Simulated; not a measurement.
# Single-point calculation, with input and output: PI$_{2}$

- system: PI$_{2}$ (P-1, 6 atoms in the cell)
- method: DFT PBE, scalar-relativistic, plane waves, PAW, no spin polarisation

The structure derives from an entry of the Crystallography Open Database. Figures and captions count atoms from 1; the log counts them from 0 in places.

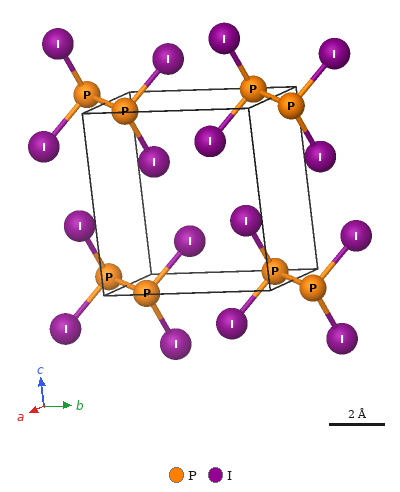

Fig. 1: The structure as given in the input (ball-and-stick view of the cell of the calculation, seen slightly off an axis). Near neighbours in the crystal (not all of them lie inside the picture): P has 2 I at 2.52 Å and 1 P at 2.27 Å; I has 1 P at 2.52 Å.

### Results in brief

- outcome: converged
- space group (tolerance 0.01 Å): P-1 (2)
- electrons treated: 78
- free energy: −31563.3156 eV
- Fermi energy: 5.074 eV
- gap on the k-point mesh: 1.59 eV
- pressure: −0.05 GPa
- largest force (length of the vector): 0.326 eV/Å
- hardware: 2 threads of Arm Neoverse V2, 24 GiB of memory available, shared host
- wall time: 37 s (CPU time 74 s)
- peak memory: 0.69 GiB

### The input
```yaml
crystal:
  lattice:
    - [4.5484928008, 0.0, 0.0]
    - [1.0268641347, 7.10836604, 0.0]
    - [2.0833869442, 0.9155085387, 7.1360057699]
  atoms:
    - { symbol: P, position: [0.607, 0.1395, 0.9628] }
    - { symbol: P, position: [0.393, 0.8605, 0.0372] }
    - { symbol: I, position: [0.44239, 0.22834, 0.66245] }
    - { symbol: I, position: [0.55761, 0.77166, 0.33755] }
    - { symbol: I, position: [0.18239, 0.3085, 0.19424] }
    - { symbol: I, position: [0.81761, 0.6915, 0.80576] }
basis:
  ecutwfc: 420
  fft_grid_basis: typed
kpoints:
  mp_grid: { grid: [6, 4, 4] }
hamiltonian:
  xc: pbe
scf:
  occupations: { method: gaussian, width: 0.05 }
output:
  forces: true
  stress: true
  eigenvalues: true
  bader: true
  write_density: true
  volumetric_format: npy
  elf: true
```

Run as:
```bash
dft run input.yaml --threads 2 --pin off --max-ram 4096MiB --backend cpu --events-out ev --progress --plain --runs-dir out
```

### Output
```
Engine: dft, aarch64-unknown-linux-gnu
Pseudopotentials: kind: paw
Pseudopotential: P, paw, valence charge 5, recommended cutoff 420 eV (normal), P.paw
Pseudopotential: I, paw, valence charge 17, recommended cutoff 420 eV (normal), I.paw
Functional definition: PBE
  parameter kappa = 0.804
  parameter beta = 0.06672455060314922
  exchange = pbe_x(kappa = kappa, mu = beta*pi^2/3)
  correlation = pbe_c(beta = beta)
Crystal: 6 atoms, lattice volume = 230.724 Å³
Basis set: ecut = 420 eV, 4513 PW (Γ), exchange–correlation on 64×100×108 points (8 copies of the dense FFT grid, shifted against one another)
Bands: 47, of which v1, the nominal top of the filled ones, is band 39 counted from 1 (38 counted from 0)
Symmetry: 2 space group operations
Space group: P-1 (ITA 2), of the structure as read, at distance tolerance 6.1e-5 Å
k-points: 52 of 96
Non-local potential: P, projectors of the file, l = 0: 2, l = 1: 2, l = 2: 2
Non-local potential: I, projectors of the file, l = 0: 2, l = 1: 2, l = 2: 2, l = 3: 2
PAW form: soft (Blöchl's): semilocal exchange-correlation on the pseudo side does not see the compensation charge
PAW one-centre angular grid: P, 110 points (default); XC on 64 Gauss nodes
PAW one-centre angular grid: I, 590 points (default); XC on 64 Gauss nodes
Initial density: superposition of atomic densities (neutral atoms: chi_scale 0, normalization atom), corrected by the library's trained network
Initial wavefunctions: pseudopotential atomic-orbital guess
Functional: x = pbe(κ = 0.804, μ = 0.2195149727645171), c = pbe(β = 0.06672455060314922)
SCF iter   1: F=—  HF=-31563.317462 eV  |F-HF|=—  |Δ(HF+E_count)|=         —  Δρ=1.46e-3  dr2=8.30e-3  ethr=1.77e-3  ⟨swp⟩=11.2  Hψ=12130  notcnv=0
preconditioner: auto → Resta (q_TF=auto, 2.277 Å⁻¹)  ε∞=3.8  [insulator: Δε(μ)=1.598 eV  Ē_g=9.068 eV  σ=0.050 eV  W_gap=1.00  n_scr=46 (ndim 8)  ℏωp=15.1 eV  f_vac=0.072  D(μ)=0.00/eV (n_scr^D=0)  ε∞_Penn≈3.8]
SCF iter   2: F=—  HF=-31563.315216 eV  |F-HF|=—  |Δ(HF+E_count)|=   2.25e-3  Δρ=7.60e-4  dr2=2.17e-3  ethr=1.06e-5  ⟨swp⟩=4.0  Hψ=5907  notcnv=0  defer=82
SCF iter   3: F=—  HF=-31563.315247 eV  |F-HF|=—  |Δ(HF+E_count)|=   3.08e-5  Δρ=4.45e-4  dr2=3.91e-4  ethr=2.78e-6  ⟨swp⟩=2.1  Hψ=2674  notcnv=0  defer=82
SCF iter   4: F=—  HF=-31563.315541 eV  |F-HF|=—  |Δ(HF+E_count)|=   2.94e-4  Δρ=9.22e-5  dr2=4.13e-5  ethr=5.02e-7  ⟨swp⟩=2.0  Hψ=3278  notcnv=0  defer=82
SCF iter   5: F=—  HF=-31563.315596 eV  |F-HF|=—  |Δ(HF+E_count)|=   5.50e-5  Δρ=3.26e-5  dr2=5.29e-6  ethr=5.30e-8  ⟨swp⟩=2.0  Hψ=2983  notcnv=0  defer=82
SCF iter   6: F=—  HF=-31563.315598 eV  |F-HF|=—  |Δ(HF+E_count)|=   1.94e-6  Δρ=7.23e-6  dr2=1.53e-7  ethr=6.78e-9  ⟨swp⟩=2.2  Hψ=3149  notcnv=0  defer=82
SCF iter   7: F=-31563.315598 eV  HF=-31563.315598 eV  |F-HF|=1.97e-8  |Δ(HF+E_count)|=   1.88e-7  Δρ=2.90e-6  dr2=2.48e-8  ethr=1.28e-10  ⟨swp⟩=14.0  Hψ=11693  notcnv=0
SCF 1 converged in 7 iterations: F = -31563.315598 eV  dr2 = 2.48e-8
  greatest PAW one-centre occupation: 0.999 electrons in one spin orbital (limit 2), on the I atom at site 3 (counted from 0), in its partial waves of l = 2
SCF converged after 7 iterations
Free energy (F): -31563.315598 eV
Harris-Foulkes:  -31563.315598 eV  (|F-HF|=1.97e-8)
Internal energy: -31563.315598 eV  (E = F + TS)
E sigma→0 (E₀):  -31563.315598 eV
Fermi energy:    5.074379 eV
--- Per-component energies (eV) ---
  E_band       = -1642.051447
  E_kinetic    = 887.788399
  E_local      = -8771.835917  (includes V_loc(G=0)·N_el)
  E_nonlocal   = -297.487823
  E_hartree    = 4422.470381
  E_xc         = -630.336578
  E_vxc        = -629.192563  (∫ρ·V_xc dr)
  E_paw        = -20400.737367  (= ΣΔE_a)
  E_vpaw       = -1676.264662  (= ΣTr[D̂ρ^β])
  E_aug_tail   = -0.000013  (compensation charges beyond the density's cutoff)
  E_ewald      = -6773.176679
  E_smearing   = -0.000000  (= −TS)
  E_closure    = 0.000000  (closes the sum)
  Σ components = -31563.315598   (vs F -31563.315598, Δ=0.00e0)
--- Forces (eV/Å), atoms counted from 1 ---
  atom   1  P     -0.32286990    -0.04013811     0.01425371
  atom   2  P      0.32286990     0.04013811    -0.01425371
  atom   3  I      0.09873730    -0.05696079     0.20087872
  atom   4  I     -0.09873730     0.05696079    -0.20087872
  atom   5  I      0.12099951    -0.18148074    -0.13252900
  atom   6  I     -0.12099951     0.18148074     0.13252900
  max |Σ_I F_I| component: 0.00e0 eV/Å
--- Stress (GPa, compression-positive) ---
        0.258931       0.228760      -0.110800
        0.228761       0.062359      -0.127864
       -0.110800      -0.127863      -0.485069
  P = ⅓ Tr σ = -0.0546 GPa (-0.546 kbar)
--- Band table (eV; the first three rows and the last of 52) ---
  k-point 0: bands = ["-40.4361", "-40.4360", "-40.4110", "-40.4110", "-40.3551", "-40.3551", "-40.3494", "-40.3494", "-40.3282", "-40.3281", "-40.3251", "-40.3251", "-40.1172", "-40.1171", "-40.1171", "-40.1169", "-40.0879", "-40.0878", "-40.0878", "-40.0878", "-9.4436", "-8.3849", "-7.8719", "-7.6406", "-6.0944", "-3.7432", "-0.0644", "0.0522", "0.9499", "1.1594", "1.9163", "2.2808", "2.7671", "2.8854", "3.2654", "3.3167", "3.4440", "3.5668", "3.6197", "6.0980", "6.2741", "6.6129", "7.2262", "7.6569", "9.8416", "9.9595", "10.4467"]
  k-point 1: bands = ["-40.4361", "-40.4360", "-40.4110", "-40.4110", "-40.3551", "-40.3551", "-40.3494", "-40.3494", "-40.3282", "-40.3281", "-40.3251", "-40.3251", "-40.1172", "-40.1171", "-40.1171", "-40.1169", "-40.0879", "-40.0878", "-40.0878", "-40.0878", "-9.4003", "-8.3431", "-8.0094", "-7.7027", "-5.9680", "-3.6780", "-0.2811", "0.2481", "0.9026", "1.2102", "2.0178", "2.3059", "2.5767", "2.9969", "3.1286", "3.3115", "3.3744", "3.4889", "3.5748", "6.1923", "6.4017", "6.4930", "7.1926", "7.6045", "9.8444", "10.1463", "10.3166"]
  k-point 2: bands = ["-40.4361", "-40.4360", "-40.4110", "-40.4110", "-40.3551", "-40.3551", "-40.3494", "-40.3494", "-40.3282", "-40.3281", "-40.3251", "-40.3251", "-40.1172", "-40.1171", "-40.1171", "-40.1169", "-40.0879", "-40.0878", "-40.0878", "-40.0878", "-9.3511", "-8.3039", "-8.1204", "-7.7835", "-5.8511", "-3.6121", "-0.4258", "0.4116", "0.8886", "1.2195", "2.0764", "2.1075", "2.7027", "3.0479", "3.0833", "3.1716", "3.2303", "3.5016", "3.5823", "6.1175", "6.4655", "6.6176", "7.0847", "7.5772", "9.9366", "9.9888", "10.3322"]
  k-point 51: bands = ["-40.4361", "-40.4360", "-40.4110", "-40.4110", "-40.3551", "-40.3550", "-40.3493", "-40.3493", "-40.3282", "-40.3282", "-40.3251", "-40.3250", "-40.1172", "-40.1171", "-40.1170", "-40.1169", "-40.0879", "-40.0878", "-40.0878", "-40.0877", "-9.1629", "-8.3024", "-7.8889", "-7.6957", "-5.9708", "-3.8688", "-0.4311", "0.2326", "0.4686", "0.6891", "1.3935", "1.9106", "2.1462", "2.4919", "2.5616", "3.1945", "3.2343", "3.5281", "4.2798", "5.8712", "6.7737", "6.9511", "7.1320", "7.9644", "10.4169", "10.4304", "11.1376"]
--- Bader charges: 6 sites ---
  site symbol  charge [e]  shift [e]
     0      P      0.2206     0.0010
     1      P      0.2207     0.0010
     2      I     -0.1116     0.0005
     3      I     -0.1116     0.0005
     4      I     -0.1090     0.0005
     5      I     -0.1090     0.0005
  estimated error of the sums over rays = 1.8e-4 e
```

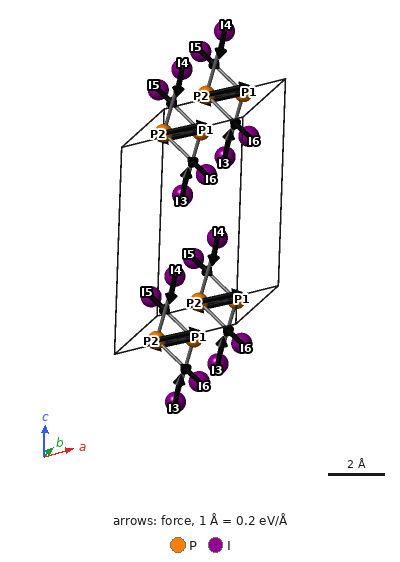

Fig. 2: Forces on the atoms as black arrows (ball-and-stick view of the cell of the calculation, seen slightly off an axis; atoms are numbered from 1 in the order of the input). The largest act on P1, P2 (0.33 eV/Å); I5, I6 (0.26 eV/Å); I3, I4 (0.23 eV/Å). The geometry is not a stationary point of this energy.

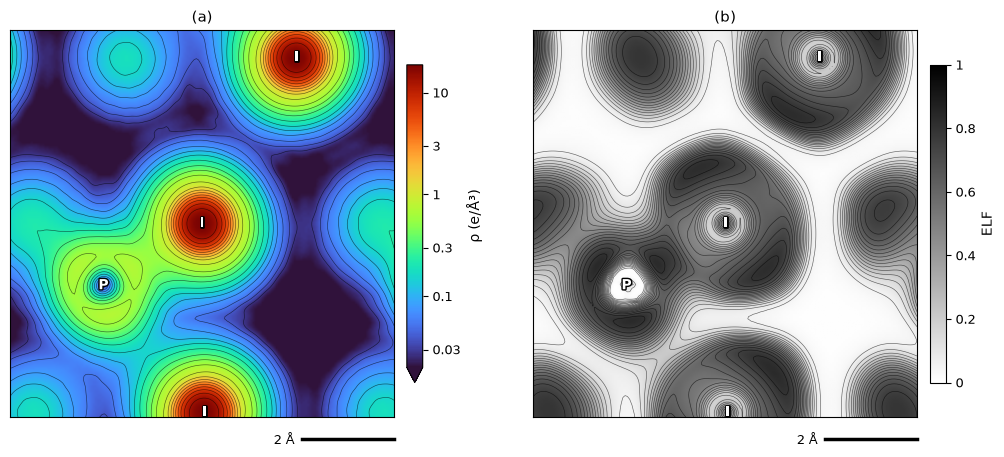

Fig. 3: (a) valence pseudo-density; (b) ELF on the (111) plane of the conventional cell. The plane passes through P and I nuclei. P–I (2.52 Å): the density is about 0.57 e/Å³ at the midpoint; the ELF peaks at about 0.85 between the atoms, which marks a covalent bond. Away from the nuclei the density in this plane falls to 0.006 e/Å³ at its lowest. The fields are those of the smooth PAW valence density.

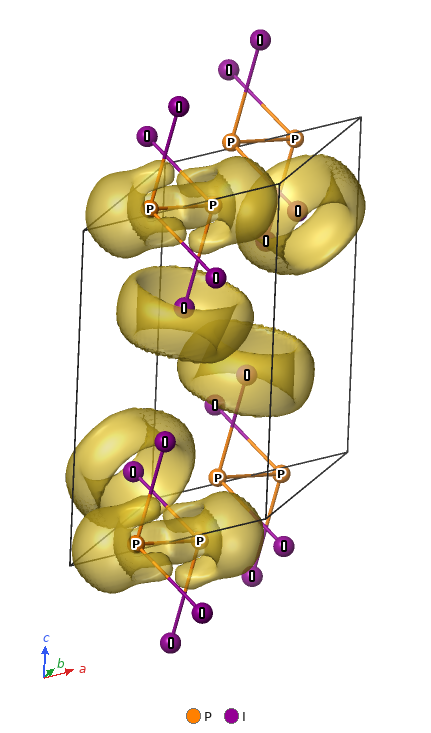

Fig. 4: Isosurface of the ELF at 0.75 (yellow), seen slightly off an axis. Only the valence region is drawn (cores and ρ < 0.01 e/Å³ removed). Sticks mark near contacts. The outline is the cell set on symmetry axes. Along the contacts the grid gives the following. P–P (2.27 Å): the ELF peaks at about 0.90 between the atoms, as expected for localised, shared-pair bonding.
